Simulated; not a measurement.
## SiC47: single-point calculation (part 1 of 2)

System: SiC47 (defect cell, 48 atoms in the cell).
Method: DFT PBE, scalar-relativistic, plane waves, PAW, spin-polarised.

The structure derives from an entry of the Crystallography Open Database.

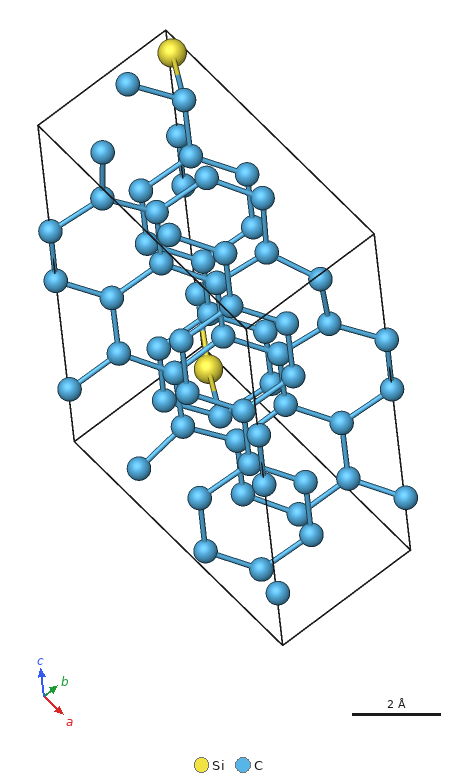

The structure as given in the input (ball-and-stick view of the cell of the calculation, seen slightly off an axis). Near neighbours in the crystal (not all of them lie inside the picture): Si has 4 C at 1.76 to 2.16 Å; C has 3 C at 1.40 to 1.45 Å; C has 3 C at 1.45 Å and 1 Si at 2.16 Å; C has 2 C at 1.40 Å and 1 Si at 1.76 Å.

## Key numbers

| quantity | value |
| --- | --- |
| outcome | converged |
| electrons treated | 192 |
| free energy | −12424.9342 eV |
| Fermi energy | 7.020 eV |
| gap on the k-point mesh | 0.10 eV |
| net moment of the cell | 0.00 μB |
| integrated absolute moment | 0.00 μB |
| largest force (length of the vector) | 0.014 eV/Å |
| hardware | 4 threads of Arm Neoverse V2, 24 GiB of memory available, shared host |
| wall time | 22 s (CPU time 85 s) |
| peak memory | 1.8 GiB |

## Remarks

The program warns: the state was not tested for a lower one.

## Input
```yaml
crystal:
  lattice:
    - [3.705, -2.139083, -6.79]
    - [3.705, -2.139083, 6.79]
    - [-7.41, -4.278165, 0.0]
  atoms:
    - { symbol: Si, position: [0.0765329779, -0.0751948192, -0.0004263296] }
    - { symbol: C, position: [0.4959001785, 0.5110733173, -0.000560929] }
    - { symbol: C, position: [0.6638571391, 0.6587447975, 0.8275020253] }
    - { symbol: C, position: [0.1759399224, 0.1698350128, 0.8317287748] }
    - { symbol: C, position: [0.3206163596, 0.3479233071, 0.6660908609] }
    - { symbol: C, position: [0.8318729066, 0.8262463847, 0.6598113921] }
    - { symbol: C, position: [-0.0064080125, 0.0083956598, 0.5019916495] }
    - { symbol: C, position: [0.4911073249, 0.5057929252, 0.4968979363] }
    - { symbol: C, position: [0.6539592336, 0.6813071098, 0.332820518] }
    - { symbol: C, position: [0.1713297733, 0.1660890807, 0.3390749026] }
    - { symbol: C, position: [0.3435959745, 0.3376086922, 0.1671573853] }
    - { symbol: C, position: [0.8356265987, 0.830823857, 0.1713612162] }
    - { symbol: C, position: [0.7447265926, 0.2499126432, 0.0003234606] }
    - { symbol: C, position: [0.2328078612, 0.7630648525, 0.000305364] }
    - { symbol: C, position: [0.4106540025, 0.918707743, 0.832701576] }
    - { symbol: C, position: [0.9092217946, 0.4179440473, 0.833628533] }
    - { symbol: C, position: [0.0760657775, 0.5862807381, 0.6659094587] }
    - { symbol: C, position: [0.5783533613, 0.0842749734, 0.6670469628] }
    - { symbol: C, position: [0.7442342916, 0.2529717553, 0.5009558056] }
    - { symbol: C, position: [0.2436563981, 0.7522878787, 0.4996906116] }
    - { symbol: C, position: [0.4103854679, 0.9207784224, 0.3347349695] }
    - { symbol: C, position: [0.9116048283, 0.417578449, 0.3336078773] }
    - { symbol: C, position: [0.0758999633, 0.5846803607, 0.1670355388] }
    - { symbol: C, position: [0.5781805047, 0.0864115005, 0.1679510723] }
    - { symbol: C, position: [0.2089174855, 0.1653417704, -0.0005379194] }
    - { symbol: C, position: [0.6681135689, 0.6674960233, -0.0005620287] }
    - { symbol: C, position: [0.8360598796, 0.7938445057, 0.8134737161] }
    - { symbol: C, position: [0.3270634233, 0.3467792118, 0.8321235997] }
    - { symbol: C, position: [0.4877498885, 0.5075586658, 0.6634417793] }
    - { symbol: C, position: [1.0017946956, 0.0001791951, 0.6662617034] }
    - { symbol: C, position: [0.158402894, 0.1781934054, 0.5027526213] }
    - { symbol: C, position: [0.6551857708, 0.6748107762, 0.4961563143] }
    - { symbol: C, position: [0.8236585086, 0.843643821, 0.3354490173] }
    - { symbol: C, position: [0.3348821326, 0.333441104, 0.3326203269] }
    - { symbol: C, position: [0.4943519555, 0.5141403708, 0.1667726603] }
    - { symbol: C, position: [1.0217436983, -0.019851104, 0.1853762341] }
    - { symbol: C, position: [0.5777137026, 0.0851511834, 0.0003205883] }
    - { symbol: C, position: [0.0722832628, 0.5849760351, 0.000328619] }
    - { symbol: C, position: [0.2415598191, 0.7543499199, 0.8310001945] }
    - { symbol: C, position: [0.7447839149, 0.2499638319, 0.8336350419] }
    - { symbol: C, position: [0.9093003593, 0.4196570065, 0.6668254897] }
    - { symbol: C, position: [0.4114328257, 0.9180179846, 0.6664690618] }
    - { symbol: C, position: [0.5779999948, 0.0857349036, 0.5009927041] }
    - { symbol: C, position: [0.0773832626, 0.5850100847, 0.4996548604] }
    - { symbol: C, position: [0.2427787978, 0.7531735302, 0.3338326063] }
    - { symbol: C, position: [0.7452076656, 0.2519423532, 0.3341805145] }
    - { symbol: C, position: [0.9114466237, 0.4166843103, 0.1670206613] }
    - { symbol: C, position: [0.4107966024, 0.9237738181, 0.1696542687] }
magnetization:
  spin_polarized: true
basis:
  ecutwfc: 420
  fft_grid_basis: typed
kpoints:
  mp_grid: { grid: [2, 2, 2] }
hamiltonian:
  xc: pbe
  pseudopotentials: { kind: paw }
scf:
  occupations: { method: gaussian, width: 0.05 }
  n_extra_bands: 18
output:
  forces: true
  stress: false
  eigenvalues: true
  bader: false
  write_density: false
  volumetric_format: npy
  populations: true
  band_densities:
    - { e_range: [-0.25, 0.25] }
    - { e_range: [-1.2, 0.0] }
    - { e_range: [0.0, 1.2] }
  dos:
    e_range: [-30, 8]
    de: 0.02
    method: { smearing: { sigma: 0.03, scheme: gaussian } }
    projected: { site_lists: { C: [C], Si: [Si] } }
checkpoint:
  read: start.run
  write: ck
  compress: false
  write_wavefunctions: false
  write_every: 100000
```

Run as:
```bash
dft run input.yaml --threads 4 --pin off --max-ram 10240MiB --backend cpu --events-out ev --progress --plain --runs-dir out
```

## Output
```
Warning: checkpoint.read: spin seed differs: saved 4216e2f49712…, current 083a080d8c0e…; the loaded state replaces the seed-built initial guess (but the starting_ns of a DFT+U solve that opens without the state's occupation matrices), so the run may converge into the producing seed's basin, or, where the symmetry group that follows from this deck's starting moments and starting_ns does not hold the saved magnetisation, lose that magnetisation at its first build. Where atoms have moved since the state was saved, this difference can also decide whether moments are moved with them. A self-consistent run of this deck without the state starts from its starting moments and, under a DFT+U term, its starting_ns
scf.n_extra_bands = 18 over 96 filled bands (N_el = 192.0): the run solves 114 bands
Engine: dft, aarch64-unknown-linux-gnu
Pseudopotentials: kind: paw
Pseudopotential: Si, paw, valence charge 4, recommended cutoff 420 eV (normal), Si.paw
Pseudopotential: C, paw, valence charge 4, recommended cutoff 420 eV (normal), C.paw
Functional definition: PBE
  parameter kappa = 0.804
  parameter beta = 0.06672455060314922
  exchange = pbe_x(kappa = kappa, mu = beta*pi^2/3)
  correlation = pbe_c(beta = beta)
Crystal: 48 atoms, lattice volume = 430.502 Å³
Basis set: ecut = 420 eV, 8441 PW (Γ), exchange–correlation on 108×108×120 points (8 copies of the dense FFT grid, shifted against one another)
Bands: 114, of which v1, the nominal top of the filled ones, is band 96 counted from 1 (95 counted from 0)
Symmetry: 1 space group operations
Space group: P1 (ITA 1), of the structure as read, at distance tolerance 7.6e-5 Å
k-points: 8
Non-local potential: Si, projectors of the file, l = 0: 2, l = 1: 2, l = 2: 2
Non-local potential: C, projectors of the file, l = 0: 2, l = 1: 2, l = 2: 1
PAW form: soft (Blöchl's): semilocal exchange-correlation on the pseudo side does not see the compensation charge
PAW one-centre angular grid: Si, 110 points (default); XC on 64 Gauss nodes
PAW one-centre angular grid: C, 110 points (default); XC on 64 Gauss nodes
Initial density: read from a saved state, or passed on in memory by an earlier SCF of this step, an earlier step, the calling program or the single point that the run made first
Stability of the state it starts from, as read at its close in the collinear treatment: not read negative (Ritz values of 1 − χ₀K, real part plus size of imaginary part, from 0.20 to 0.22, by its mixing steps under no symmetry); its run was given moments
Initial wavefunctions: pseudopotential atomic-orbital guess
Functional: x = pbe(κ = 0.804, μ = 0.2195149727645171), c = pbe(β = 0.06672455060314922)
iter 1 solved again at ethr=2.38e-7 eV; its pass at ethr=3.10e-3 eV (dr2=4.57e-4 eV) is discarded
SCF iter   1: F=—  HF=-12424.934314 eV  |F-HF|=—  |Δ(HF+E_count)|=         —  Δρ=1.20e-6 (↑1.20e-6 ↓1.16e-6)  dr2=2.60e-8  dr2_m=1.23e-10  M=0.000 μB ∫|m|=0.000 μB  β_m=0.30  ethr=2.38e-7  ⟨swp⟩=9.1  Hψ=15884  notcnv=0  defer=4
eigensolver tolerance schedule: the retry pair's looser diagonalisation over-reported the residual by 17593.34 of it (diagonalisation noise at an unbounded share of the residual, at the tolerance the schedule requests for it); recorded, not acted on — ethr = c·dr2/N_el stays at c = 1.0e-1
preconditioner: auto → Resta (q_TF=auto, 2.385 Å⁻¹)  ε∞=5.1  [insulator: Δε(μ)=0.097 eV  Ē_g=12.178 eV  σ=0.050 eV  W_gap=0.83  n_scr=94 (ndim 8)  ℏωp=24.8 eV  f_vac=0.021  D(μ)=3.92/eV (n_scr^D=16)  ε∞_Penn≈5.1]
spin=Collinear: Resta preconditioning applied to the charge; magnetization (m = ρ↑ − ρ↓) channel mixes plain (no charge-response kernel on spin).
SCF iter   2: F=—  HF=-12424.934157 eV  |F-HF|=—  |Δ(HF+E_count)|=   1.57e-4  Δρ=3.90e-7 (↑3.90e-7 ↓3.73e-7)  dr2=2.59e-9  dr2_m=9.56e-11  M=0.000 μB ∫|m|=0.000 μB  β_m=0.27  ethr=1.35e-11  ⟨swp⟩=12.2  Hψ=9652  notcnv=0
SCF iter   3: F=-12424.934157 eV  HF=-12424.934157 eV  |F-HF|=9.73e-10  |Δ(HF+E_count)|=  3.06e-10  Δρ=3.06e-7 (↑3.06e-7 ↓2.99e-7)  dr2=1.46e-9  dr2_m=8.27e-11  M=0.000 μB ∫|m|=0.000 μB  ethr=1.35e-12  ⟨swp⟩=1.0  Hψ=3798  notcnv=0
SCF 1 converged in 3 iterations: F = -12424.934157 eV  dr2 = 1.46e-9
  greatest PAW one-centre occupation: 0.679 electrons in one spin orbital (limit 2), on the C atom at site 4 (counted from 0), in its partial waves of l = 0
SCF converged after 3 iterations
Magnetization: 0.0000 μB (96.0000 up, 96.0000 down)
Absolute magnetization: 0.0001 μB (∫|ρ↑−ρ↓|, with the PAW one-centre terms)
Spin contamination: 0.0000 ħ² per cell (⟨S²⟩ above its minimum at these occupations)
Per-site moments (μB) at R_I (Å): [(-1.1413269079220576e-7, 0.7242718370359053), (6.288119865358679e-8, 0.5816442533255711), (2.217486909469986e-8, 0.5781024076131059), (4.450235286557448e-9, 0.5781533227440538), (2.5696281175616315e-8, 0.5815843778083483), (1.1532718621264679e-8, 0.5780387350152637), (7.840729495781279e-8, 0.5816220214873383), (7.528659808262795e-8, 0.5815914836031856), (2.499478605188119e-8, 0.5815995859738007), (1.7490698703764104e-8, 0.5779642004960007), (7.07754491978362e-9, 0.5781110842470023), (2.5990881150196007e-8, 0.5781103173179252), (1.2183443714965885e-6, 0.5855254562428656), (8.378789852529193e-7, 0.599592176219098), (2.289823402381987e-6, 0.5856280690624492), (2.321754135864956e-6, 0.5855753792483436), (2.303081781914191e-6, 0.5857367052128775), (2.382375174409522e-6, 0.5869585636103287), (1.2073564431809613e-6, 0.5854629276013085), (1.2048140487174943e-6, 0.5854215151967718), (2.3066290137103042e-6, 0.5857237848169994), (2.383310311124097e-6, 0.586970512577647), (2.3224901558124284e-6, 0.5855839712342408), (2.2943861847075383e-6, 0.5855831499063148), (-3.685155893816168e-8, 0.5781110842470023), (2.463985802062982e-7, 0.5816442533255711), (-1.6385542574048066e-7, 0.5780387350152637), (8.660028713961664e-9, 0.5817762554336835), (-4.326497348787849e-8, 0.581773737793342), (5.392637782975488e-8, 0.5816220214873383), (1.116588022045626e-7, 0.5815843778083483), (1.1732380632383181e-7, 0.5815995859738007), (-5.575547778851844e-9, 0.5817407937641825), (9.312767949444398e-8, 0.5815914836031856), (-3.427272170495089e-8, 0.5818102414327709), (-2.1181441538136053e-7, 0.5779642004960007), (-1.9562932304209153e-6, 0.5855254562428656), (-1.8223091170673788e-6, 0.5855753792483436), (-1.56635494735878e-6, 0.5856280690624492), (-1.6663052444030162e-6, 0.5867279932520402), (-1.732407272704539e-6, 0.5854629276013085), (-1.641695081790076e-6, 0.5868084239106746), (-1.861903830705653e-6, 0.5869006691236653), (-1.8573416674156923e-6, 0.5868794474819959), (-1.709532004571232e-6, 0.5854215151967718), (-1.630307411207966e-6, 0.5868070328828046), (-1.6850738005612938e-6, 0.5867454959045554), (-1.5934087116033954e-6, 0.5855831499063148)]
Free energy (F): -12424.934157 eV
Harris-Foulkes:  -12424.934157 eV  (|F-HF|=9.73e-10)
Internal energy: -12424.929258 eV  (E = F + TS)
E sigma→0 (E₀):  -12424.931708 eV
Entropy (-TS):   -0.004899 eV (-0.102 meV/atom)
Fermi energy:    7.020289 eV
--- Per-component energies (eV) ---
  E_band       = -382.205938
  E_kinetic    = 4328.900285
  E_local      = -7388.622394  (includes V_loc(G=0)·N_el)
  E_nonlocal   = 1312.322590
  E_hartree    = 2267.657527
  E_xc         = -2316.500558
  E_vxc        = -2847.096934  (∫ρ·V_xc dr)
  E_paw        = -5182.768036  (= ΣΔE_a)
  E_vpaw       = -323.024032  (= ΣTr[D̂ρ^β])
  E_aug_tail   = 0.000354  (compensation charges beyond the density's cutoff)
  E_ewald      = -5445.919026
  E_smearing   = -0.004899  (= −TS)
  E_closure    = -0.000000  (closes the sum)
  Σ components = -12424.934157   (vs F -12424.934157, Δ=0.00e0)
```
